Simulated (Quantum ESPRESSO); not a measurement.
# Collinear magnetic orders of EuO with Quantum ESPRESSO, part 2 of 3

Aim: find out which collinear order of EuO costs least.

Quantum ESPRESSO 7.5; PBE with U = 6 eV on Eu f (atomic projectors); plane waves with SSSP 1.3 efficiency PBE potentials, no spin-orbit coupling.

So far, absolute magnetization (μB): step 2 (run 1 (ferro +)) 7.21.

### 3. Run 2 (antiferro q=(0,1/2,1/2) +−)

This order needs a doubled cell of 4 atoms. The wavevector q is in fractions of the reciprocal vectors of the crystal's primitive cell, as the cells of these inputs are built from it; moments change sign between cells as cos(2π q·R).

pw.in reads:

```
&CONTROL
  calculation = 'scf'
  prefix = 'pwscf'
  outdir = './tmp'
  pseudo_dir = './pseudo'
  disk_io = 'nowf'
/
&SYSTEM
  ibrav = 0
  celldm(1) = 8
  nat = 4
  ntyp = 3
  ecutwfc = 55
  ecutrho = 440
  nbnd = 32
  occupations = 'smearing'
  smearing = 'fd'
  degauss = 0.00367493
  nspin = 2
  starting_magnetization(1) = 0.4118
  starting_magnetization(2) = -0.4118
  starting_magnetization(3) = 0
/
&ELECTRONS
  conv_thr = 8d-09
  electron_maxstep = 150
  mixing_beta = 0.3
/
ATOMIC_SPECIES
Eu1   151.9640 Eu.paw.z_17.atompaw.wentzcovitch.v1.2.upf
Eu2   151.9640 Eu.paw.z_17.atompaw.wentzcovitch.v1.2.upf
O      15.9990 O.pbe-n-kjpaw_psl.0.1.UPF
CELL_PARAMETERS alat
   0.0000000000000    0.6075351382789    0.6075351382789
   1.2150702765578    0.0000000000000    1.2150702765578
   1.2150702765578    0.6075351382789    0.6075351382789
ATOMIC_POSITIONS crystal
Eu1     0.0000000000    0.0000000000    0.0000000000
Eu2     0.0000000000    0.5000000000    0.0000000000
O       0.5000000000    0.0000000000    0.5000000000
O       0.5000000000    0.5000000000    0.5000000000
K_POINTS automatic
8 4 8 0 0 0
HUBBARD {atomic}
U Eu1-4f 6.0000
U Eu2-4f 6.0000
```

Started as:

```sh
$ OMP_NUM_THREADS=1 mpirun -n 2 pw.x -nk 2 -in pw.in > pw.out
```

Log:

```text
[banner, memory and clock lines left out]
Program PWSCF v.7.5 starts

     file Eu.paw.z_17.atompaw.wentzcovitch.v1.2.upf: wavefunction(s)  6S 0P 5D 0D 4F 0F renormalized
     file Eu.paw.z_17.atompaw.wentzcovitch.v1.2.upf: wavefunction(s)  6S 0P 5D 0D 4F 0F renormalized
     file O.pbe-n-kjpaw_psl.0.1.UPF: wavefunction(s)  2P renormalized
     Message from routine setup:
     using ibrav=0 with symmetry is DISCOURAGED, use correct ibrav instead

     bravais-lattice index     =            0
     lattice parameter (alat)  =       8.0000  a.u.
     unit-cell volume          =     459.2447 (a.u.)^3
     number of atoms/cell      =            4
     number of atomic types    =            3
     number of electrons       =        46.00
     number of Kohn-Sham states=           32
     kinetic-energy cutoff     =      55.0000  Ry
     charge density cutoff     =     440.0000  Ry
     scf convergence threshold =      8.0E-09
     mixing beta               =       0.3000
     number of iterations used =            8  plain     mixing
     Exchange-correlation= SLA  PW   PBX  PBC
                           (   1   4   3   4   0   0   0)
     Hubbard projectors: atomic
     Hubbard parameters of DFT+U (Dudarev formulation) in eV:
     U(Eu1-4f) =  6.0000
     U(Eu2-4f) =  6.0000

     Internal variables: lda_plus_u =T, lda_plus_u_kind = 0

     Internal variables: orbital_resolved =F, hub_pot_fix =F, apply_U = F

     celldm(1)=   8.000000  celldm(2)=   0.000000  celldm(3)=   0.000000
     celldm(4)=   0.000000  celldm(5)=   0.000000  celldm(6)=   0.000000

     crystal axes: (cart. coord. in units of alat)
               a(1) = (   0.000000   0.607535   0.607535 )
               a(2) = (   1.215070   0.000000   1.215070 )
               a(3) = (   1.215070   0.607535   0.607535 )

     reciprocal axes: (cart. coord. in units 2 pi/alat)
               b(1) = ( -0.822998  0.822998  0.822998 )
               b(2) = ( -0.000000 -0.822998  0.822998 )
               b(3) = (  0.822998  0.822998 -0.822998 )

     PseudoPot. # 1 for Eu read from file:
     Eu.paw.z_17.atompaw.wentzcovitch.v1.2.upf
     Pseudo is Projector augmented-wave + core cor, Zval = 17.0

     PseudoPot. # 2 for Eu read from file:
     Eu.paw.z_17.atompaw.wentzcovitch.v1.2.upf
     Pseudo is Projector augmented-wave + core cor, Zval = 17.0

     PseudoPot. # 3 for O  read from file:
     O.pbe-n-kjpaw_psl.0.1.UPF
     Pseudo is Projector augmented-wave + core cor, Zval =  6.0

     atomic species   valence    mass     pseudopotential
     Eu1              17.00   151.96400     Eu( 1.00)
     Eu2              17.00   151.96400     Eu( 1.00)
     O                 6.00    15.99900     O ( 1.00)

     Starting magnetic structure
     atomic species   magnetization
     Eu1             0.412
     Eu2            -0.412
     O               0.000

     16 Sym. Ops., with inversion, found

   Cartesian axes

     site n.     atom                  positions (alat units)
         1        Eu1    tau(   1) = (   0.0000000   0.0000000   0.0000000  )
         2        Eu2    tau(   2) = (   0.6075351   0.0000000   0.6075351  )
         3        O      tau(   3) = (   0.6075351   0.6075351   0.6075351  )
         4        O      tau(   4) = (   1.2150703   0.6075351   1.2150703  )

     number of k points=    39  Fermi-Dirac smearing, width (Ry)=  0.0037
                       cart. coord. in units 2pi/alat
        k(    1) = (   0.0000000   0.0000000   0.0000000), wk =   0.0039062
        k(    2) = (   0.1028747   0.1028747  -0.1028747), wk =   0.0312500
        k(    3) = (   0.2057494   0.2057494  -0.2057494), wk =   0.0312500
        k(    4) = (   0.3086241   0.3086241  -0.3086241), wk =   0.0312500
        k(    5) = (  -0.4114988  -0.4114988   0.4114988), wk =   0.0078125
        [... 34 further k-points ...]

     Dense  grid:    71657 G-vectors     FFT dimensions: (  45,  96,  80)

     Smooth grid:    25313 G-vectors     FFT dimensions: (  36,  72,  60)

     Generating pointlists ...
     new r_m :   0.2506 (alat units)  2.0049 (a.u.) for type    1
     new r_m :   0.2506 (alat units)  2.0049 (a.u.) for type    2
     new r_m :   0.2506 (alat units)  2.0049 (a.u.) for type    3

     Initial potential from superposition of free atoms

     starting charge      45.9906, renormalised to      46.0000

     STARTING HUBBARD OCCUPATIONS:

     =================== HUBBARD OCCUPATIONS ===================
     ------------------------ ATOM    1 ------------------------
     Tr[ns(  1)] (up, down, total) =   6.00000  0.00000  6.00000
     Atomic magnetic moment for atom   1 =   6.00000
     [... lines left out ...]
     ------------------------ ATOM    2 ------------------------
     Tr[ns(  2)] (up, down, total) =   0.00000  6.00000  6.00000
     Atomic magnetic moment for atom   2 =  -6.00000
     [... lines left out ...]
     Number of occupied Hubbard levels =   12.0000

     Atomic wfc used for Hubbard projectors are NOT orthogonalized

     Starting wfcs are   72 randomized atomic wfcs
     Checking if some PAW data can be deallocated...

     Self-consistent Calculation

     iteration #  1     ecut=    55.00 Ry     beta= 0.30
     Davidson diagonalization with overlap
     ethr =  1.00E-02,  avg # of iterations =  1.6

     =================== HUBBARD OCCUPATIONS ===================
     ------------------------ ATOM    1 ------------------------
     Tr[ns(  1)] (up, down, total) =   6.99649  0.02349  7.01997
     Atomic magnetic moment for atom   1 =   6.97300
     [... lines left out ...]
     ------------------------ ATOM    2 ------------------------
     Tr[ns(  2)] (up, down, total) =   0.02323  6.99513  7.01836
     Atomic magnetic moment for atom   2 =  -6.97189
     [... lines left out ...]
     Number of occupied Hubbard levels =   14.0383

     total energy              =   -1368.45600834 Ry
     estimated scf accuracy    <       1.58841619 Ry

     total magnetization       =     0.00 Bohr mag/cell
     absolute magnetization    =    14.16 Bohr mag/cell

     iteration #  2     ecut=    55.00 Ry     beta= 0.30
     Davidson diagonalization with overlap
     ethr =  3.45E-03,  avg # of iterations =  3.5

     total energy              =   -1368.73706744 Ry
     estimated scf accuracy    <       0.26172856 Ry

     total magnetization       =     0.00 Bohr mag/cell
     absolute magnetization    =    14.23 Bohr mag/cell

     [... further iterations left out ...]

     iteration # 11     ecut=    55.00 Ry     beta= 0.30
     Davidson diagonalization with overlap
     ethr =  1.45E-09,  avg # of iterations =  3.8

     total energy              =   -1368.84833476 Ry
     estimated scf accuracy    <       0.00000003 Ry

     total magnetization       =     0.00 Bohr mag/cell
     absolute magnetization    =    14.01 Bohr mag/cell

     iteration # 12     ecut=    55.00 Ry     beta= 0.30
     Davidson diagonalization with overlap
     ethr =  5.76E-11,  avg # of iterations =  6.4

     Magnetic moment per site  (integrated on atomic sphere of radius R)
     atom   1 (R=0.251)  charge= 13.8764  magn=  6.7114
     atom   2 (R=0.251)  charge= 13.8764  magn= -6.7114
     atom   3 (R=0.251)  charge=  6.4930  magn=  0.0315
     atom   4 (R=0.251)  charge=  6.4930  magn= -0.0315

     End of self-consistent calculation

     =================== HUBBARD OCCUPATIONS ===================
     ------------------------ ATOM    1 ------------------------
     Tr[ns(  1)] (up, down, total) =   6.91283  0.02297  6.93580
     Atomic magnetic moment for atom   1 =   6.88986
     [... lines left out ...]
     ------------------------ ATOM    2 ------------------------
     Tr[ns(  2)] (up, down, total) =   0.02297  6.91283  6.93580
     Atomic magnetic moment for atom   2 =  -6.88986
     [... lines left out ...]
     Number of occupied Hubbard levels =   13.8716

     [... lines left out ...]
     the Fermi energy is    13.3105 ev

!    total energy              =   -1368.84833480 Ry
     total all-electron energy =     -1586.542120 Ry
     estimated scf accuracy    <          7.7E-09 Ry
     smearing contrib. (-TS)   =      -0.00003053 Ry
     internal energy E=F+TS    =   -1368.84830427 Ry

     The total energy is F=E-TS. E is the sum of the following terms:
     one-electron contribution =    -134.25473087 Ry
     hartree contribution      =     108.18539086 Ry
     xc contribution           =     -57.98137672 Ry
     ewald contribution        =    -352.32235444 Ry
     Hubbard energy            =       0.04801138 Ry
     one-center paw contrib.   =    -932.52324448 Ry

     total magnetization       =     0.00 Bohr mag/cell
     absolute magnetization    =    14.01 Bohr mag/cell

     convergence has been achieved in  12 iterations
```

Wall time 2.1 min (2 MPI ranks of AMD EPYC 9R45, shared host); peak memory 1.1 GiB.

Spin moment in the atom's sphere by atom:

```tsv
atom	spin moment in the atom's sphere (μB)
Eu1	6.71
Eu2	-6.71
O3	0.03
O4	-0.03
```

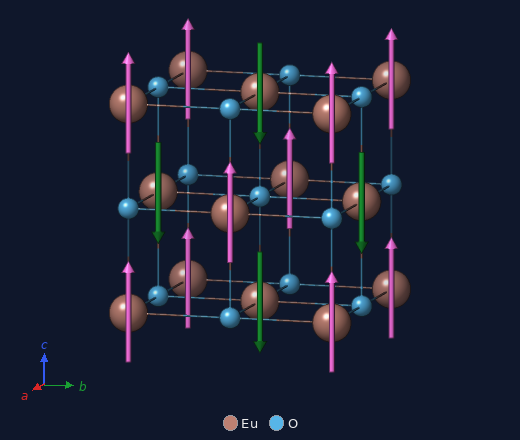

Spin moment in the atom's sphere as arrows, the longest 6.71 μB. Up and down stand for the sign. Arrows give size and sign along the axis of quantisation, drawn up and down the page. The two directions have two colours. Some periodic images of atoms are drawn too.

Read from the output:

| Item | Value |
| --- | --- |
| smearing term TS | 4.15e-4 eV |
| magnetization | 0 μB |
| absolute magnetization | 14.01 μB |
| final state | antiferromagnetic |

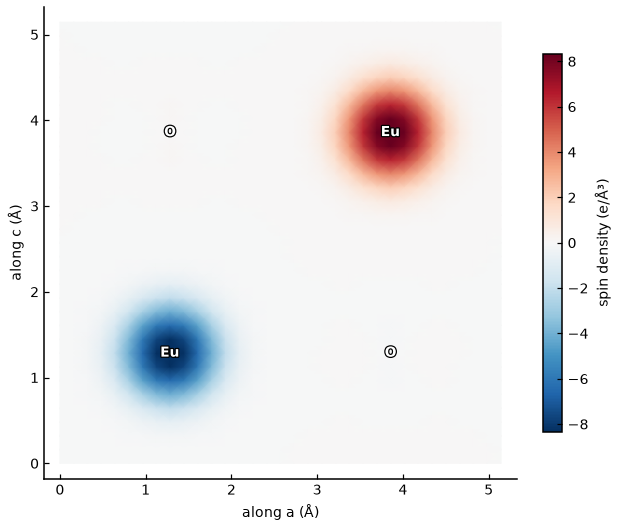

Spin density in the ac plane of the conventional cell at fractional y = 0.000, with atoms of Eu and O within 0.2 Å of it. The map starts off the cell's origin, so that atoms lie inside it.

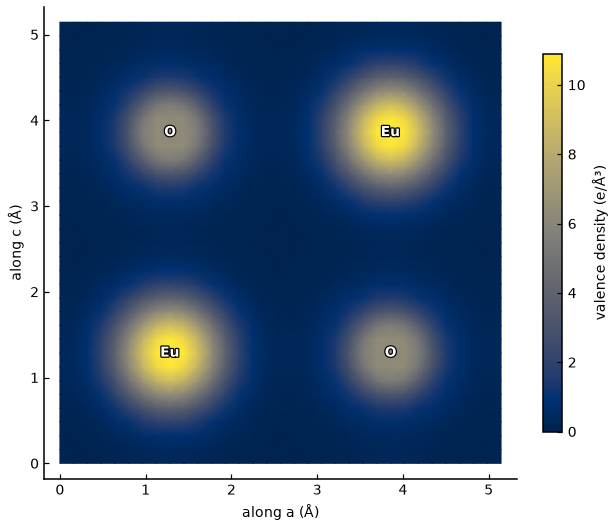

Valence density in the ac plane of the conventional cell at fractional y = 0.000, with atoms of Eu and O within 0.2 Å of it. It is the smooth field of the valence electrons, not physical close to the nuclei. The map starts off the cell's origin, so that atoms lie inside it.

### 4. Run 3 (antiferro q=(0,0,1/2) +−)

This order needs a doubled cell of 4 atoms.

Changes to pw.in since step 3:

```diff
@@ -34,11 +34,11 @@
    0.0000000000000    0.6075351382789    0.6075351382789
-   1.2150702765578    0.0000000000000    1.2150702765578
-   1.2150702765578    0.6075351382789    0.6075351382789
+   0.6075351382789    0.0000000000000    0.6075351382789
+   1.2150702765578    1.2150702765578    0.0000000000000
 ATOMIC_POSITIONS crystal
 Eu1     0.0000000000    0.0000000000    0.0000000000
-Eu2     0.0000000000    0.5000000000    0.0000000000
-O       0.5000000000    0.0000000000    0.5000000000
-O       0.5000000000    0.5000000000    0.5000000000
+Eu2     0.0000000000    0.0000000000    0.5000000000
+O       0.5000000000    0.5000000000    0.2500000000
+O       0.5000000000    0.5000000000    0.7500000000
 K_POINTS automatic
-8 4 8 0 0 0
+8 8 4 0 0 0
 HUBBARD {atomic}
```

Log:

```text
     [... lines left out ...]
Program PWSCF v.7.5 starts
     [... lines left out ...]
     number of atoms/cell      =            4
     [... lines left out ...]
     number of electrons       =        46.00
     number of Kohn-Sham states=           32
     kinetic-energy cutoff     =      55.0000  Ry
     charge density cutoff     =     440.0000  Ry
     scf convergence threshold =      8.0E-09
     [... lines left out ...]
     12 Sym. Ops., with inversion, found
     [... lines left out ...]
     number of k points=    35  Fermi-Dirac smearing, width (Ry)=  0.0037
     [... lines left out ...]
     iteration # 13     ecut=    55.00 Ry     beta= 0.30
     [... lines left out ...]
     Magnetic moment per site  (integrated on atomic sphere of radius R)
     atom   1 (R=0.251)  charge= 13.8769  magn=  6.7166
     atom   2 (R=0.251)  charge= 13.8769  magn= -6.7166
     atom   3 (R=0.251)  charge=  6.4931  magn=  0.0000
     atom   4 (R=0.251)  charge=  6.4931  magn=  0.0000
     [... lines left out ...]
     Tr[ns(  1)] (up, down, total) =   6.91372  0.02271  6.93642
     [... lines left out ...]
     Tr[ns(  2)] (up, down, total) =   0.02271  6.91372  6.93642
     [... lines left out ...]
     the Fermi energy is    13.2537 ev
!    total energy              =   -1368.84842387 Ry
     [... lines left out ...]
     estimated scf accuracy    <          3.3E-09 Ry
     smearing contrib. (-TS)   =      -0.00001219 Ry
     [... lines left out ...]
     total magnetization       =     0.00 Bohr mag/cell
     absolute magnetization    =    14.03 Bohr mag/cell
     convergence has been achieved in  13 iterations
```

Elapsed: 1.7 min, on 2 MPI ranks; peak memory 1.1 GiB; 3.5 min of CPU time.

Spin moment in the atom's sphere by atom:

```tsv
atom	spin moment in the atom's sphere (μB)
Eu1	6.72
Eu2	-6.72
O3	0.00
O4	0.00
```

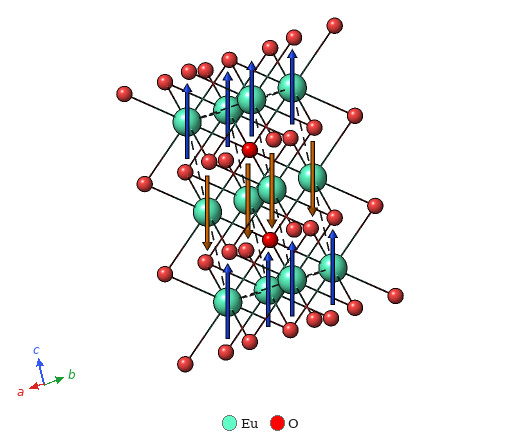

Spin moment in the atom's sphere as arrows, the longest 6.72 μB. Up and down stand for the sign. Arrows give size and sign along the axis of quantisation, drawn up and down the page. The two directions have two colours. Some periodic images of atoms are drawn too.

This step gave:

```yaml
smearing_term_ts: 1.66e-4 eV
magnetization: 0 μB
absolute_magnetization: 14.03 μB
final_state: antiferromagnetic
```

### 5. Run 4, typed as no spin polarisation

pw.in reads:

```
&CONTROL
  calculation = 'scf'
  prefix = 'pwscf'
  outdir = './tmp'
  pseudo_dir = './pseudo'
  disk_io = 'nowf'
/
&SYSTEM
  ibrav = 0
  celldm(1) = 8
  nat = 2
  ntyp = 2
  ecutwfc = 55
  ecutrho = 440
  nbnd = 18
  occupations = 'smearing'
  smearing = 'fd'
  degauss = 0.00367493
/
&ELECTRONS
  conv_thr = 4d-09
  electron_maxstep = 150
  mixing_beta = 0.3
/
ATOMIC_SPECIES
Eu    151.9640 Eu.paw.z_17.atompaw.wentzcovitch.v1.2.upf
O      15.9990 O.pbe-n-kjpaw_psl.0.1.UPF
CELL_PARAMETERS alat
   0.0000000000000    0.6075351382789    0.6075351382789
   0.6075351382789    0.0000000000000    0.6075351382789
   0.6075351382789    0.6075351382789    0.0000000000000
ATOMIC_POSITIONS crystal
Eu      0.0000000000    0.0000000000    0.0000000000
O       0.5000000000    0.5000000000    0.5000000000
K_POINTS automatic
8 8 8 0 0 0
HUBBARD {atomic}
U Eu-4f 6.0000
```

Log:

```text
     [... lines left out ...]
Program PWSCF v.7.5 starts
     [... lines left out ...]
     number of atoms/cell      =            2
     [... lines left out ...]
     number of electrons       =        23.00
     number of Kohn-Sham states=           18
     kinetic-energy cutoff     =      55.0000  Ry
     charge density cutoff     =     440.0000  Ry
     scf convergence threshold =      4.0E-09
     [... lines left out ...]
     48 Sym. Ops., with inversion, found
     [... lines left out ...]
     number of k points=    29  Fermi-Dirac smearing, width (Ry)=  0.0037
     [... lines left out ...]
     iteration # 71     ecut=    55.00 Ry     beta= 0.30
     [... lines left out ...]
     Tr[ns(  1)] =   6.26525
     [... lines left out ...]
     the Fermi energy is    14.9286 ev
!    total energy              =    -683.84179013 Ry
     [... lines left out ...]
     estimated scf accuracy    <          5.4E-10 Ry
     smearing contrib. (-TS)   =      -0.00128165 Ry
     [... lines left out ...]
     convergence has been achieved in  71 iterations
```

Run time: 76 s. Hardware: 2 MPI ranks; peak memory 0.5 GiB; 2.5 min of CPU time.

Read from the output:

```
smearing term TS : 0.01744 eV
final state      : non-magnetic (no spin polarisation)
```

### 6. Ranking

An order is kept where moments of 0.15 μB or more survive with the typed signs; meshes match where a doubled cell samples the same k points as the first cell.

Orders:

```tsv
start	final state	typed order kept	energy over the lowest (meV a seeded atom)	largest site moment (μB)	net moment (μB a cell of the first run)	mesh matched	CPU time (s)
ferro +	ferromagnetic	yes	0	6.727	7	yes	57.39
antiferro q=(0,1/2,1/2) +-	antiferromagnetic	yes	30.42	6.711	0	yes	256.2
antiferro q=(0,0,1/2) +-	antiferromagnetic	yes	29.82	6.717	0	yes	209.1
no spin polarisation	non-magnetic	-	7954	0	0	yes	150.4
```

### 7. Couplings from the energies

E = −Σ J e·e over ordered pairs of unit vectors, so each pair counts twice. As many shells are taken as there are differences of energy, so the couplings are solved for and no residual tests the model; further shells are folded in, and shells whose pairs keep their relative signs in all orders cancel and are not probed. Couplings from the energies:

```tsv
pair	distance (Å)	neighbours an atom	J (meV)
Eu-Eu	3.637	12	1.902
Eu-Eu	5.144	6	0.5833
```

(Continued in part 3 of 3.)

[Logs and program files are shortened in this print: banners, set-up blocks, solver, clock and traceback lines can be left out without a mark of their own.]

[Logs are printed without paths, hosts, clocks, repeated set-up lines and the standing remarks that a program may print on its own settings, such as how far it seeks lower states.]

[Hosts, paths, dates, database ids (printed as entryN), source tags and the programs' standing remarks are cut or masked in the printed files.]

[Where a cell is said to come from a database of computed structures, the database is the Materials Project.]
